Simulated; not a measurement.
**ZnCu: a line through an energy map**

One line of a two-coordinate grid on ZnCu (Pm-3m, No. 221; 2 atoms in the cell): volume per atom is varied, at length along [111] over the lengths across it = 0.851.

Method: DFT PBEsol, scalar-relativistic, plane waves, PAW.

5 further runs of the same task are left out: 1 that didn't finish, 4 set aside as unsound or not needed.

**1. The structure to begin with**

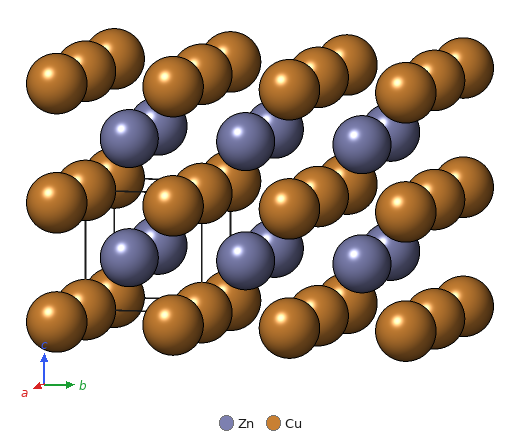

Start, viewed slightly off an axis; zinc blue, copper orange. 2×3×2 cells are drawn. Atoms on the faces are drawn again on the opposite ones.

Structure file:

```cif
data_structure
_symmetry_space_group_name_H-M 'Pm-3m'
_symmetry_Int_Tables_number 221
_cell_length_a 2.9077
_cell_length_b 2.9077
_cell_length_c 2.9077
_cell_angle_alpha 90.000
_cell_angle_beta 90.000
_cell_angle_gamma 90.000
_cell_volume 24.58
loop_
_atom_site_label
_atom_site_type_symbol
_atom_site_symmetry_multiplicity
_atom_site_Wyckoff_symbol
_atom_site_fract_x
_atom_site_fract_y
_atom_site_fract_z
_atom_site_occupancy
Zn1 Zn 1 b 0.50000 0.50000 0.50000 1
Cu1 Cu 1 a 0.00000 0.00000 0.00000 1
```

This cell was relaxed beforehand with the same method: volume 12.29 Å³/atom, gap on the mesh none (metal).

**2. Plan of the line**

The energy is mapped over volume and the cell's shape.

The axes are (1) volume per atom: 5 values from 10.33 to 14.26 Å³; (2) length along [111] over the lengths across it, relative to the cubic cell: 7 values from 0.851 to 2.235.

Nothing else is relaxed (symmetry fixes all fractional coordinates). Energies count from the relaxed crystal. Points are written as (first, second).

**3. Point (10.33 Å³, 0.851)**

Input file input.yaml:

```yaml
crystal:
  lattice:
    - [2.7513534217, -0.1433860975, -0.1433860975]
    - [-0.1433860975, 2.7513534217, -0.1433860975]
    - [-0.1433860975, -0.1433860975, 2.7513534217]
  atoms:
    - { symbol: Zn, position: [0.5, 0.5, 0.5] }
    - { symbol: Cu, position: [0.0, 0.0, 0.0] }
basis:
  ecutwfc: 520.0
kpoints:
  mp_grid: { grid: [18, 18, 18] }
hamiltonian:
  xc: pbesol
  pseudopotentials: { kind: paw }
scf:
  occupations: { method: gaussian, width: 0.15 }
output:
  forces: true
  stress: true
  eigenvalues: true
```

On the command line:

```
> dft run input.yaml --threads 1 --pin off --max-ram 2048MiB --backend cpu --events-out ev --progress --plain --runs-dir out
```

Output (excerpt; [...] marks lines left out):

```text
Warning: RAYON_NUM_THREADS=1 ignored (pool sized by the plan → 1); use --threads N
[...]
Pseudopotentials: kind: paw
Pseudopotential: Zn, paw, valence charge 12, recommended cutoff 420 eV (normal), Zn.paw
Pseudopotential: Cu, paw, valence charge 19, recommended cutoff 420 eV (normal), Cu.paw
Functional definition: PBEsol
[...]
Crystal: 2 atoms, lattice volume = 20.652 Å³
Basis set: ecut = 520 eV, 539 PW (Γ), exchange–correlation on 48×48×48 points (8 copies of the dense FFT grid, shifted against one another)
Bands: 20, of which v1, the nominal top of the filled ones, is band 16 counted from 1 (15 counted from 0)
Symmetry: 12 space group operations
Space group: R-3m (ITA 166), of the structure as read, at distance tolerance 2.7e-5 Å
k-points: 580 of 5832
[...]
SCF iter   1: F=—  HF=-9868.993388 eV  |F-HF|=—  |Δ(HF+E_count)|=         —  Δρ=1.29e-2  dr2=1.68e-2  ethr=1.77e-3  ⟨swp⟩=4.9  Hψ=51312  notcnv=0
[...]
SCF iter   6: F=-9868.988286 eV  HF=-9868.988286 eV  |F-HF|=8.31e-9  |Δ(HF+E_count)|=   3.01e-7  Δρ=8.46e-6  dr2=5.02e-9  ethr=3.23e-10  ⟨swp⟩=7.0  Hψ=59495  notcnv=0
[...]
SCF converged after 6 iterations
Free energy (F): -9868.988286 eV
[...]
E sigma→0 (E₀):  -9868.986313 eV
Entropy (-TS):   -0.003946 eV (-1.973 meV/atom)
Fermi energy:    18.827296 eV
[...]
--- Forces (eV/Å), atoms counted from 1 ---
  atom   1  Zn     0.00000000    -0.00000000    -0.00000000
  atom   2  Cu    -0.00000000     0.00000000    -0.00000000
[...]
--- Stress (GPa, compression-positive) ---
       46.022311      28.209637      28.209637
       28.209637      46.022311      28.209637
       28.209637      28.209637      46.022311
  P = ⅓ Tr σ = 46.0223 GPa (460.223 kbar)
--- Band table (eV; the first three rows and the last of 580) ---
  k-point 0: bands = ["-94.5677", "-52.2025", "-52.0347", "-52.0347", "6.5225", "9.9178", "9.9178", "10.5736", "11.1806", "11.1806", "14.5623", "14.5623", "15.5387", "15.5387", "15.6825", "25.2790", "26.2372", "26.2372", "31.5859", "31.5859"]
[...]
```

Run time: 34 s. Hardware: 1 thread of Arm Neoverse N1, shared host; peak memory 0.54 GiB.

On the map this point reads 451 meV/atom.

**4. Changing settings: mp_grid.grid [9, 9, 9], scf.algorithm direct_min, ecutwfc left out**

Changes to input.yaml since step 3:

```diff
@@ -8,6 +8,4 @@
     - { symbol: Cu, position: [0.0, 0.0, 0.0] }
-basis:
-  ecutwfc: 520.0
 kpoints:
-  mp_grid: { grid: [18, 18, 18] }
+  mp_grid: { grid: [9, 9, 9] }
 hamiltonian:
@@ -17,5 +15,6 @@
   occupations: { method: gaussian, width: 0.15 }
+  algorithm: direct_min
 output:
   forces: true
+  eigenvalues: true
   stress: true
-  eigenvalues: true
```

On the command line:

```
> dft run input.yaml --threads 1 --pin off --max-ram 2048MiB --backend cpu --events-out ev --progress --plain --runs-dir out
```

Output (excerpt; [...] marks lines left out):

```text
Warning: RAYON_NUM_THREADS=1 ignored (pool sized by the plan → 1); use --threads N
[...]
[... 4 set-up lines as earlier in the session ...]
[...]
Crystal: 2 atoms, lattice volume = 20.652 Å³
Basis set: ecut = 420 eV, 407 PW (Γ), exchange–correlation on 40×40×40 points (8 copies of the dense FFT grid, shifted against one another)
Bands: 20, of which v1, the nominal top of the filled ones, is band 16 counted from 1 (15 counted from 0)
[... 2 set-up lines as earlier in the session ...]
k-points: 85 of 729
[...]
SCF iter   1: F=—  HF=-9868.979385 eV  |F-HF|=—  |Δ(HF+E_count)|=         —  Δρ=1.30e-2  dr2=1.74e-2  ethr=1.77e-3  ⟨swp⟩=7.6  Hψ=7563  notcnv=0
[...]
SCF converged after 6 iterations
Stability not checked: this state was not tested for a lower state beside it, because a direct minimisation reached the state, and no test of it is asked (direct_minimisation; see scf.lower_state_search)
Free energy (F): -9868.974738 eV
[...]
E sigma→0 (E₀):  -9868.972928 eV
Entropy (-TS):   -0.003621 eV (-1.811 meV/atom)
Fermi energy:    18.850684 eV
[...]
--- Forces (eV/Å), atoms counted from 1 ---
  atom   1  Zn     0.00000000     0.00000000     0.00000000
  atom   2  Cu    -0.00000000     0.00000000    -0.00000000
[...]
--- Stress (GPa, compression-positive) ---
       46.235864      27.554840      27.554840
       27.554840      46.235864      27.554840
       27.554840      27.554840      46.235864
  P = ⅓ Tr σ = 46.2359 GPa (462.359 kbar)
--- Band table (eV; the first three rows and the last of 85) ---
  k-point 0: bands = ["-94.5616", "-52.2010", "-52.0263", "-52.0263", "6.5238", "9.9220", "9.9220", "10.5748", "11.1874", "11.1874", "14.5675", "14.5675", "15.5452", "15.5452", "15.6843", "25.2759", "26.2410", "26.2410", "31.5938", "31.5938"]
[...]
```

It took 14 s on 1 thread of Arm Neoverse N1, shared host; peak memory 0.36 GiB.

| run | ending | energy change | pressure (GPa) | gap (eV) | force (eV/Å) | cycles | time |
| --- | --- | --- | --- | --- | --- | --- | --- |
| step 3 | converged | 0 | 46.0 | 0.00 | 0.00 | 6 | 34 s |
| variant | converged | +6.8 meV/atom | 46.2 | 0.00 | 0.00 | 6 | 14 s |

Changing the k-point mesh, solver and cutoff moves the energy by +6.8 meV/atom. More than one kind of setting changed, and this run alone doesn't tell their shares apart. Cost: 14 s against 34 s. These settings are too coarse to quote as the system's properties.

**5. Point (11.31 Å³, 0.851)**

Changes to input.yaml since step 3:

```diff
@@ -2,5 +2,5 @@
   lattice:
-    - [2.7513534217, -0.1433860975, -0.1433860975]
-    - [-0.1433860975, 2.7513534217, -0.1433860975]
-    - [-0.1433860975, -0.1433860975, 2.7513534217]
+    - [2.8360273091, -0.147798856, -0.147798856]
+    - [-0.147798856, 2.8360273091, -0.147798856]
+    - [-0.147798856, -0.147798856, 2.8360273091]
   atoms:
```

On the command line:

```
> dft run input.yaml --threads 1 --pin off --max-ram 2048MiB --backend cpu --events-out ev --progress --plain --runs-dir out
```

Output (excerpt; [...] marks lines left out):

```text
Warning: RAYON_NUM_THREADS=1 ignored (pool sized by the plan → 1); use --threads N
[...]
[... 4 set-up lines as earlier in the session ...]
[...]
Crystal: 2 atoms, lattice volume = 22.618 Å³
Basis set: ecut = 520 eV, 629 PW (Γ), exchange–correlation on 48×48×48 points (8 copies of the dense FFT grid, shifted against one another)
Bands: 20, of which v1, the nominal top of the filled ones, is band 16 counted from 1 (15 counted from 0)
[... 1 set-up line as earlier in the session ...]
Space group: R-3m (ITA 166), of the structure as read, at distance tolerance 2.8e-5 Å
k-points: 580 of 5832
[...]
SCF iter   1: F=—  HF=-9869.394940 eV  |F-HF|=—  |Δ(HF+E_count)|=         —  Δρ=1.31e-2  dr2=1.95e-2  ethr=1.77e-3  ⟨swp⟩=4.8  Hψ=49860  notcnv=0
[...]
SCF iter   6: F=-9869.389628 eV  HF=-9869.389628 eV  |F-HF|=8.18e-9  |Δ(HF+E_count)|=   2.51e-7  Δρ=6.81e-6  dr2=3.38e-9  ethr=3.23e-10  ⟨swp⟩=6.7  Hψ=54862  notcnv=0
[...]
SCF converged after 6 iterations
Free energy (F): -9869.389628 eV
[...]
E sigma→0 (E₀):  -9869.387409 eV
Entropy (-TS):   -0.004438 eV (-2.219 meV/atom)
Fermi energy:    16.782908 eV
[...]
--- Forces (eV/Å), atoms counted from 1 ---
  atom   1  Zn     0.00000000     0.00000000    -0.00000000
  atom   2  Cu     0.00000000    -0.00000000    -0.00000000
[...]
--- Stress (GPa, compression-positive) ---
       21.329853      20.906860      20.906860
       20.906860      21.329853      20.906860
       20.906860      20.906860      21.329853
  P = ⅓ Tr σ = 21.3299 GPa (213.299 kbar)
--- Band table (eV; the first three rows and the last of 580) ---
  k-point 0: bands = ["-96.3063", "-53.9285", "-53.7789", "-53.7789", "5.3324", "8.3880", "8.3880", "8.9210", "9.4095", "9.4095", "12.8457", "12.8457", "13.7391", "13.7391", "13.8094", "22.8286", "23.9090", "23.9090", "28.9426", "28.9426"]
[...]
```

It took 35 s on 1 thread of Arm Neoverse N1, shared host; peak memory 0.56 GiB.

That is 250 meV/atom from the zero.

**6. Grid point (12.29 Å³, 0.851)**

Changes to input.yaml since step 5:

```diff
@@ -2,5 +2,5 @@
   lattice:
-    - [2.8360273091, -0.147798856, -0.147798856]
-    - [-0.147798856, 2.8360273091, -0.147798856]
-    - [-0.147798856, -0.147798856, 2.8360273091]
+    - [2.9159495893, -0.1519639857, -0.1519639857]
+    - [-0.1519639857, 2.9159495893, -0.1519639857]
+    - [-0.1519639857, -0.1519639857, 2.9159495893]
   atoms:
@@ -21 +21,5 @@
   eigenvalues: true
+  write_density: true
+  write_potential: true
+  elf: true
+  volumetric_format: npy
```

On the command line:

```
> dft run input.yaml --threads 1 --pin off --max-ram 2048MiB --backend cpu --events-out ev --progress --plain --runs-dir out
```

Output (excerpt; [...] marks lines left out):

```text
Warning: RAYON_NUM_THREADS=1 ignored (pool sized by the plan → 1); use --threads N
[...]
[... 4 set-up lines as earlier in the session ...]
[...]
Crystal: 2 atoms, lattice volume = 24.585 Å³
Basis set: ecut = 520 eV, 677 PW (Γ), exchange–correlation on 48×48×48 points (8 copies of the dense FFT grid, shifted against one another)
Bands: 20, of which v1, the nominal top of the filled ones, is band 16 counted from 1 (15 counted from 0)
[... 1 set-up line as earlier in the session ...]
Space group: R-3m (ITA 166), of the structure as read, at distance tolerance 2.9e-5 Å
k-points: 580 of 5832
[...]
SCF iter   1: F=—  HF=-9869.554938 eV  |F-HF|=—  |Δ(HF+E_count)|=         —  Δρ=1.34e-2  dr2=2.29e-2  ethr=1.77e-3  ⟨swp⟩=5.0  Hψ=49953  notcnv=0
[...]
SCF iter   6: F=-9869.549119 eV  HF=-9869.549119 eV  |F-HF|=3.26e-9  |Δ(HF+E_count)|=   2.72e-7  Δρ=6.34e-6  dr2=2.82e-9  ethr=3.23e-10  ⟨swp⟩=10.0  Hψ=84368  notcnv=0
[...]
SCF converged after 6 iterations
Free energy (F): -9869.549119 eV
[...]
E sigma→0 (E₀):  -9869.546715 eV
Entropy (-TS):   -0.004808 eV (-2.404 meV/atom)
Fermi energy:    15.076602 eV
[...]
--- Forces (eV/Å), atoms counted from 1 ---
  atom   1  Zn    -0.00000000     0.00000000    -0.00000000
  atom   2  Cu    -0.00000000    -0.00000000     0.00000000
[...]
--- Stress (GPa, compression-positive) ---
        5.845631      15.656234      15.656234
       15.656234       5.845631      15.656234
       15.656234      15.656234       5.845631
  P = ⅓ Tr σ = 5.8456 GPa (58.456 kbar)
--- Band table (eV; the first three rows and the last of 580) ---
  k-point 0: bands = ["-97.7648", "-55.3783", "-55.2424", "-55.2424", "4.3497", "7.0657", "7.0657", "7.5064", "7.9027", "7.9027", "11.4126", "11.4126", "12.2305", "12.2305", "12.2483", "20.7780", "21.9406", "21.9406", "26.7115", "26.7115"]
[...]
```

Wall time 51 s (1 thread of Arm Neoverse N1, shared host); peak memory 0.56 GiB.

Axes a, b and c in the maps are those of this run's conventional cell (a, b, c = 4.339, 4.339, 4.524 Å).

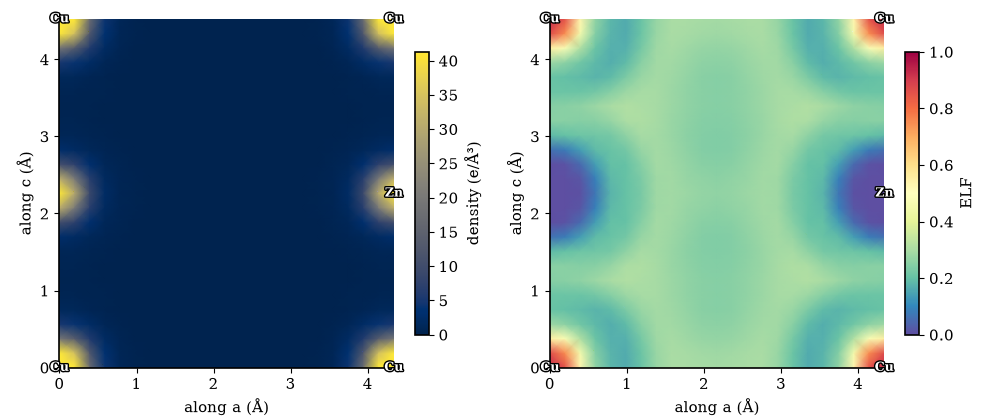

Density (left) and ELF (right) in a lattice plane of the grid's cell (edges 4.34 and 4.52 Å, at 0.000 of the third edge), which holds Zn and Cu. Only atoms in the plane are labelled; the density scale stops at 41.29 e/Å³. Both are smooth fields of the valence electrons: close to the nuclei they are not physical.

That is 171 meV/atom from the zero.

**7. Grid point (13.28 Å³, 0.851)**

Input file input.yaml:

```yaml
crystal:
  lattice:
    - [2.9917462481, -0.1559141097, -0.1559141097]
    - [-0.1559141097, 2.9917462481, -0.1559141097]
    - [-0.1559141097, -0.1559141097, 2.9917462481]
  atoms:
    - { symbol: Zn, position: [0.5, 0.5, 0.5] }
    - { symbol: Cu, position: [0.0, 0.0, 0.0] }
basis:
  ecutwfc: 520.0
kpoints:
  mp_grid: { grid: [18, 18, 18] }
hamiltonian:
  xc: pbesol
  pseudopotentials: { kind: paw }
scf:
  occupations: { method: gaussian, width: 0.15 }
output:
  forces: true
  stress: true
  eigenvalues: true
```

On the command line:

```
> dft run input.yaml --threads 1 --pin off --max-ram 2048MiB --backend cpu --events-out ev --progress --plain --runs-dir out
```

Output (excerpt; [...] marks lines left out):

```text
Warning: RAYON_NUM_THREADS=1 ignored (pool sized by the plan → 1); use --threads N
[...]
[... 4 set-up lines as earlier in the session ...]
[...]
Crystal: 2 atoms, lattice volume = 26.552 Å³
Basis set: ecut = 520 eV, 713 PW (Γ), exchange–correlation on 48×48×48 points (8 copies of the dense FFT grid, shifted against one another)
Bands: 20, of which v1, the nominal top of the filled ones, is band 16 counted from 1 (15 counted from 0)
[... 1 set-up line as earlier in the session ...]
Space group: R-3m (ITA 166), of the structure as read, at distance tolerance 3.0e-5 Å
k-points: 580 of 5832
[...]
SCF iter   1: F=—  HF=-9869.562580 eV  |F-HF|=—  |Δ(HF+E_count)|=         —  Δρ=1.36e-2  dr2=2.64e-2  ethr=1.77e-3  ⟨swp⟩=5.0  Hψ=49871  notcnv=0
[...]
SCF iter   6: F=-9869.556334 eV  HF=-9869.556334 eV  |F-HF|=5.62e-10  |Δ(HF+E_count)|=   2.96e-7  Δρ=6.84e-6  dr2=4.28e-9  ethr=3.23e-10  ⟨swp⟩=6.9  Hψ=57569  notcnv=0
[...]
SCF converged after 6 iterations
Free energy (F): -9869.556334 eV
[...]
E sigma→0 (E₀):  -9869.553798 eV
Entropy (-TS):   -0.005072 eV (-2.536 meV/atom)
Fermi energy:    13.630828 eV
[...]
--- Forces (eV/Å), atoms counted from 1 ---
  atom   1  Zn     0.00000000     0.00000000     0.00000000
  atom   2  Cu    -0.00000000     0.00000000    -0.00000000
[...]
--- Stress (GPa, compression-positive) ---
       -3.921547      11.800329      11.800329
       11.800329      -3.921547      11.800329
       11.800329      11.800329      -3.921547
  P = ⅓ Tr σ = -3.9215 GPa (-39.215 kbar)
--- Band table (eV; the first three rows and the last of 580) ---
  k-point 0: bands = ["-99.0041", "-56.6119", "-56.4864", "-56.4864", "3.5256", "5.9102", "5.9102", "6.2806", "6.6042", "6.6042", "10.1991", "10.1991", "10.9288", "10.9486", "10.9486", "19.0371", "20.2541", "20.2541", "24.8026", "24.8026"]
[...]
```

Run time: 36 s. Hardware: 1 thread of Arm Neoverse N1, shared host; peak memory 0.59 GiB.

Energy on the map's scale: 167 meV/atom.

**8. Point (14.26 Å³, 0.851)**

Changes to input.yaml since step 7:

```diff
@@ -2,5 +2,5 @@
   lattice:
-    - [2.9917462481, -0.1559141097, -0.1559141097]
-    - [-0.1559141097, 2.9917462481, -0.1559141097]
-    - [-0.1559141097, -0.1559141097, 2.9917462481]
+    - [3.0638349325, -0.1596709935, -0.1596709935]
+    - [-0.1596709935, 3.0638349325, -0.1596709935]
+    - [-0.1596709935, -0.1596709935, 3.0638349325]
   atoms:
```

On the command line:

```
> dft run input.yaml --threads 1 --pin off --max-ram 2048MiB --backend cpu --events-out ev --progress --plain --runs-dir out
```

Output (excerpt; [...] marks lines left out):

```text
Warning: RAYON_NUM_THREADS=1 ignored (pool sized by the plan → 1); use --threads N
[...]
[... 4 set-up lines as earlier in the session ...]
[...]
Crystal: 2 atoms, lattice volume = 28.518 Å³
Basis set: ecut = 520 eV, 767 PW (Γ), exchange–correlation on 48×48×48 points (8 copies of the dense FFT grid, shifted against one another)
Bands: 20, of which v1, the nominal top of the filled ones, is band 16 counted from 1 (15 counted from 0)
[... 1 set-up line as earlier in the session ...]
Space group: R-3m (ITA 166), of the structure as read, at distance tolerance 3.1e-5 Å
k-points: 580 of 5832
[...]
SCF iter   1: F=—  HF=-9869.474323 eV  |F-HF|=—  |Δ(HF+E_count)|=         —  Δρ=1.38e-2  dr2=3.00e-2  ethr=1.77e-3  ⟨swp⟩=5.0  Hψ=49431  notcnv=0
[...]
SCF iter   7: F=-9869.467717 eV  HF=-9869.467717 eV  |F-HF|=1.52e-8  |Δ(HF+E_count)|=   9.04e-8  Δρ=2.38e-5  dr2=9.77e-8  ethr=3.23e-10  ⟨swp⟩=6.6  Hψ=53738  notcnv=0
[...]
SCF converged after 7 iterations
Free energy (F): -9869.467717 eV
[...]
E sigma→0 (E₀):  -9869.465070 eV
Entropy (-TS):   -0.005293 eV (-2.647 meV/atom)
Fermi energy:    12.393166 eV
[...]
--- Forces (eV/Å), atoms counted from 1 ---
  atom   1  Zn    -0.00000000     0.00000000     0.00000000
  atom   2  Cu     0.00000000     0.00000000     0.00000000
[...]
--- Stress (GPa, compression-positive) ---
      -10.039975       8.916075       8.916075
        8.916075     -10.039975       8.916075
        8.916075       8.916075     -10.039975
  P = ⅓ Tr σ = -10.0400 GPa (-100.400 kbar)
--- Band table (eV; the first three rows and the last of 580) ---
  k-point 0: bands = ["-100.0676", "-57.6718", "-57.5544", "-57.5544", "2.8262", "4.8925", "4.8925", "5.2085", "5.4742", "5.4742", "9.1602", "9.1602", "9.8014", "9.8479", "9.8479", "17.5425", "18.7942", "18.7942", "23.1523", "23.1523"]
[...]
```

Wall time 39 s (1 thread of Arm Neoverse N1, shared host); peak memory 0.61 GiB.

On the map this point reads 211 meV/atom.

**9. What came out**

```
volume per atom (Å³)  step  energy (meV/atom)  slope (meV/atom per Å³)  pressure (GPa)
               10.33     3                451                     −287            46.0
               11.31     5                250                     −133            21.3
               12.29     6                171                      −36             5.8
               13.28     7                167                       24            −3.9
               14.26     8                211                       63           −10.0
```

Energies count from the relaxed crystal. Slopes come from the forces (and the stress, where the cell changes), not from differences of energies.

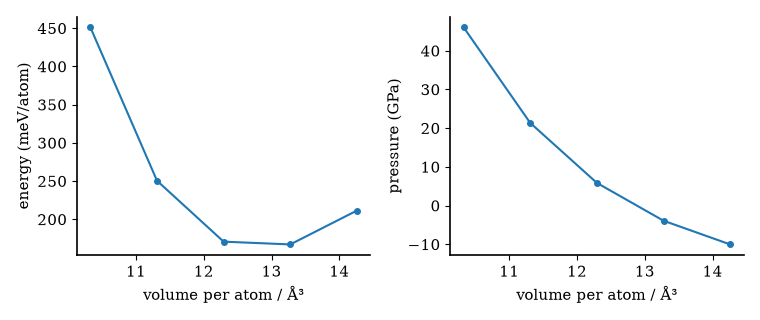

Energy and pressure along the line.

| run | outcome |
| --- | --- |
| step 4, run with mp_grid.grid [9, 9, 9], scf.algorithm direct_min, ecutwfc left out (against step 3) | +6.8 meV/atom |

**Reading.** Along the line the energy is lowest at 13.28 Å³, 167 meV/atom from the zero. Energies and slopes round the minimum, fitted together, put the minimum at 12.823 Å³, with a curvature of about 60 meV/atom per (Å³)². V·d²E/dV² there is about 120 GPa, a bulk modulus under this line's constraint. The highest point computed, at 10.33 Å³, lies 284 meV/atom above the lowest. This is one cut through a surface in two coordinates; the map's lowest point lies off it.
